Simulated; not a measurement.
## Run report: CaO, single-point calculation

- system: CaO (P6₃/mmc, 4 atoms in the cell)
- method: DFT PBE, scalar-relativistic, plane waves, PAW, no spin polarisation

The structure derives from a Materials Project entry. Figures and captions count atoms from 1; the log counts them from 0 in places.

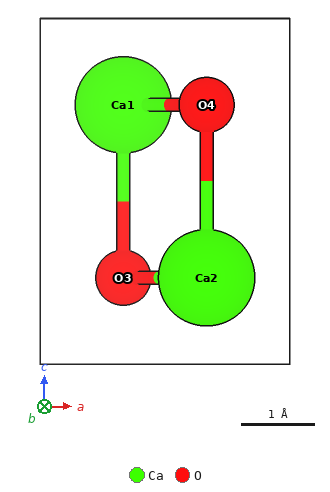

Fig. 1: The structure (ball-and-stick view of the cell of the calculation, along the b axis; atoms are numbered from 1 in the order of the input). Near neighbours in the crystal (not all of them lie inside the picture): Ca has 5 O at 2.30 to 2.39 Å; O has 5 Ca at 2.30 to 2.39 Å.

## The input
```yaml
crystal:
  lattice:
    - [3.9919758245, 0.0, 0.0]
    - [-1.9959879122, 3.4571524753, 0.0]
    - [0.0, 0.0, 4.78484001]
  atoms:
    - { symbol: Ca, position: [0.33333333, 0.66666667, 0.75] }
    - { symbol: Ca, position: [0.66666667, 0.33333333, 0.25] }
    - { symbol: O, position: [0.33333333, 0.66666667, 0.25] }
    - { symbol: O, position: [0.66666667, 0.33333333, 0.75] }
basis:
  ecutwfc: 420
kpoints:
  mp_grid: { grid: [6, 6, 4] }
hamiltonian:
  xc: pbe
scf:
  occupations: { method: gaussian, width: 0.1 }
output:
  forces: true
  stress: true
  eigenvalues: true
```

Run on 4 threads of Arm Neoverse V1, 24 GiB of memory available, shared host.

Launch command:
```bash
dft run input.yaml --threads 4 --pin off --max-ram 9216MiB --backend cpu --events-out ev --progress --plain --runs-dir out
```

## The program's output
```
Engine: dft, aarch64-unknown-linux-gnu
Pseudopotentials: kind: paw
Pseudopotential: Ca, paw, valence charge 10, recommended cutoff 420 eV (normal), Ca.paw
Pseudopotential: O, paw, valence charge 6, recommended cutoff 420 eV (normal), O.paw
Functional definition: PBE
  parameter kappa = 0.804
  parameter beta = 0.06672455060314922
  exchange = pbe_x(kappa = kappa, mu = beta*pi^2/3)
  correlation = pbe_c(beta = beta)
Crystal: 4 atoms, lattice volume = 66.035 Å³
Basis set: ecut = 420 eV, 1323 PW (Γ), exchange–correlation on 54×54×64 points (8 copies of the dense FFT grid, shifted against one another)
Bands: 20, of which v1, the nominal top of the filled ones, is band 16 counted from 1 (15 counted from 0)
Symmetry: 24 space group operations
Space group: P63/mmc (ITA 194), of the structure as read, at distance tolerance 4.0e-5 Å
k-points: 21 of 144
Non-local potential: Ca, projectors of the file, l = 0: 3, l = 1: 2, l = 2: 2
Non-local potential: O, projectors of the file, l = 0: 2, l = 1: 2, l = 2: 1
PAW form: soft (Blöchl's): semilocal exchange-correlation on the pseudo side does not see the compensation charge
PAW one-centre angular grid: Ca, 110 points (default); XC on 64 Gauss nodes
PAW one-centre angular grid: O, 110 points (default); XC on 64 Gauss nodes
Initial density: superposition of atomic densities (neutral atoms: chi_scale 0, normalization atom), corrected by the library's trained network
Initial wavefunctions: pseudopotential atomic-orbital guess
Functional: x = pbe(κ = 0.804, μ = 0.2195149727645171), c = pbe(β = 0.06672455060314922)
SCF iter   1: F=—  HF=-4775.183772 eV  |F-HF|=—  |Δ(HF+E_count)|=         —  Δρ=7.86e-4  dr2=2.08e-4  ethr=1.77e-3  ⟨swp⟩=6.5  Hψ=2264  notcnv=0
preconditioner: auto → Resta (q_TF=auto, 2.418 Å⁻¹)  ε∞=3.1  [insulator: Δε(μ)=3.173 eV  Ē_g=16.729 eV  σ=0.100 eV  W_gap=1.00  n_scr=20 (ndim 8)  ℏωp=24.2 eV  f_vac=0.108  D(μ)=0.00/eV (n_scr^D=0)  ε∞_Penn≈3.1]
SCF iter   2: F=—  HF=-4775.184677 eV  |F-HF|=—  |Δ(HF+E_count)|=   9.06e-4  Δρ=1.02e-3  dr2=6.56e-4  ethr=6.51e-7  ⟨swp⟩=2.7  Hψ=963  notcnv=0
SCF iter   3: F=—  HF=-4775.184745 eV  |F-HF|=—  |Δ(HF+E_count)|=   6.78e-5  Δρ=4.78e-4  dr2=8.80e-5  ethr=6.51e-7  ⟨swp⟩=2.0  Hψ=588  notcnv=0
SCF iter   4: F=—  HF=-4775.184518 eV  |F-HF|=—  |Δ(HF+E_count)|=   2.27e-4  Δρ=2.94e-4  dr2=3.98e-5  ethr=2.75e-7  ⟨swp⟩=2.2  Hψ=575  notcnv=0
SCF iter   5: F=—  HF=-4775.184531 eV  |F-HF|=—  |Δ(HF+E_count)|=   1.30e-5  Δρ=3.11e-5  dr2=7.86e-7  ethr=1.24e-7  ⟨swp⟩=2.0  Hψ=574  notcnv=0
SCF iter   6: F=-4775.184533 eV  HF=-4775.184533 eV  |F-HF|=7.76e-10  |Δ(HF+E_count)|=   1.78e-6  Δρ=1.23e-5  dr2=7.64e-8  ethr=3.13e-10  ⟨swp⟩=4.2  Hψ=2095  notcnv=0
SCF 1 converged in 6 iterations: F = -4775.184533 eV  dr2 = 7.64e-8
  greatest PAW one-centre occupation: 0.995 electrons in one spin orbital (limit 2), on the Ca atom at site 1 (counted from 0), in its partial waves of l = 0
```

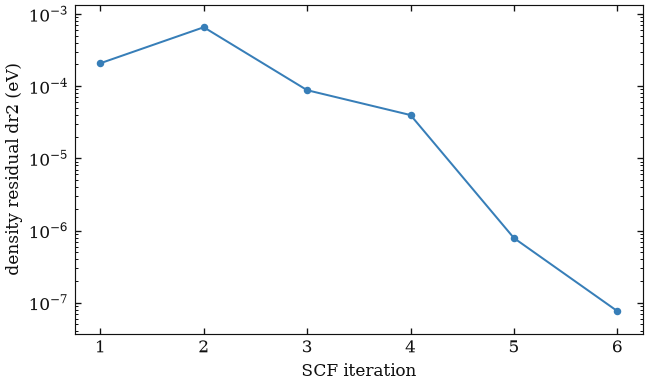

Fig. 2: Convergence of the self-consistent field: density residual dr2 against the SCF iteration. The residual comes down, with one marked jump up, by a factor of about 3, at step 2.

```
SCF converged after 6 iterations
Free energy (F): -4775.184533 eV
Harris-Foulkes:  -4775.184533 eV  (|F-HF|=7.76e-10)
Internal energy: -4775.184533 eV  (E = F + TS)
E sigma→0 (E₀):  -4775.184533 eV
Fermi energy:    7.426441 eV
--- Per-component energies (eV) ---
  E_band       = -261.790190
  E_kinetic    = 911.912435
  E_local      = -2178.214720  (includes V_loc(G=0)·N_el)
  E_nonlocal   = 223.155548
  E_hartree    = 758.765628
  E_xc         = -426.117670
  E_vxc        = -536.016643  (∫ρ·V_xc dr)
  E_paw        = -2032.642907  (= ΣΔE_a)
  E_vpaw       = -200.164942  (= ΣTr[D̂ρ^β])
  E_aug_tail   = 0.004833  (compensation charges beyond the density's cutoff)
  E_ewald      = -2032.047681
  E_smearing   = -0.000000  (= −TS)
  E_closure    = 0.000000  (closes the sum)
  Σ components = -4775.184533   (vs F -4775.184533, Δ=0.00e0)
--- Forces (eV/Å), atoms counted from 1 ---
  atom   1  Ca    -0.00000000    -0.00000000     0.00000000
  atom   2  Ca     0.00000000     0.00000000    -0.00000000
  atom   3  O      0.00000000    -0.00000000     0.00000000
  atom   4  O      0.00000000     0.00000000    -0.00000000
  max |Σ_I F_I| component: 1.85e-17 eV/Å
--- Stress (GPa, compression-positive) ---
        0.870627      -0.000000       0.000000
       -0.000000       0.870627      -0.000000
        0.000000      -0.000000       1.212849
  P = ⅓ Tr σ = 0.9847 GPa (9.847 kbar)
--- Band table (eV; the first three rows and the last of 21) ---
  k-point 0: bands = ["-31.8197", "-31.6897", "-13.1560", "-12.9164", "-12.9164", "-12.7215", "-12.7215", "-12.5865", "-9.5774", "-9.3976", "4.6478", "4.6478", "4.6973", "4.6973", "4.7476", "5.8386", "9.0143", "11.9796", "11.9796", "13.5451"]
  k-point 1: bands = ["-31.8004", "-31.7085", "-13.1731", "-12.8875", "-12.8875", "-12.7936", "-12.7496", "-12.7496", "-9.3288", "-9.2271", "4.4332", "4.6009", "4.6009", "4.6288", "4.6288", "5.0474", "9.6024", "12.4440", "12.5299", "12.5299"]
  k-point 2: bands = ["-31.7541", "-31.7541", "-13.0840", "-13.0840", "-12.8182", "-12.8182", "-12.8182", "-12.8182", "-9.0764", "-9.0764", "4.2696", "4.2696", "4.5588", "4.5588", "4.5588", "4.5588", "10.8172", "10.8172", "13.6036", "13.6036"]
  k-point 20: bands = ["-31.7392", "-31.7392", "-13.5970", "-13.5970", "-12.9154", "-12.9154", "-12.6200", "-12.6200", "-8.5738", "-8.5738", "3.8777", "3.8777", "4.9117", "4.9117", "4.9318", "4.9318", "10.5984", "10.5984", "13.2971", "13.2971"]
```

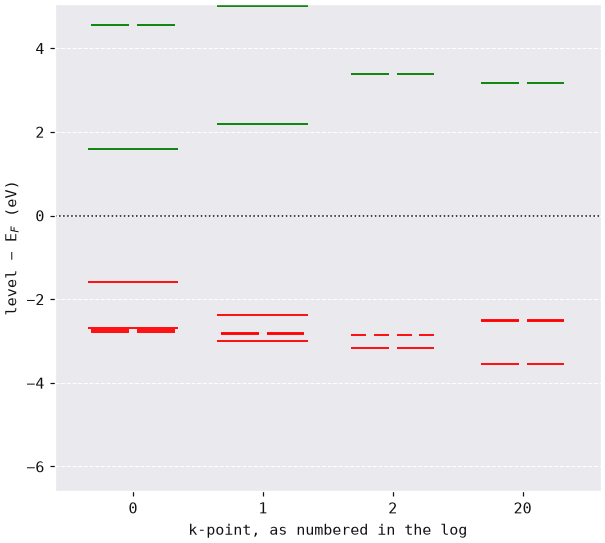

Fig. 3: Kohn–Sham levels near the Fermi level (dotted) at the few k-points that the log prints; levels within 0.02 eV of each other stand side by side. Among these points the highest filled and lowest empty levels are 3.18 eV apart, which is the gap on the mesh.

## Summary

```tsv
quantity	value
outcome	converged
space group (tolerance 0.01 Å)	P6₃/mmc (194)
electrons treated	32
free energy	−4775.1845 eV
Fermi energy	7.426 eV
gap on the k-point mesh	3.18 eV
pressure	0.98 GPa
largest force (length of the vector)	under 0.001 eV/Å
wall time	1.1 s (CPU time 2.1 s)
peak memory	0.32 GiB
```
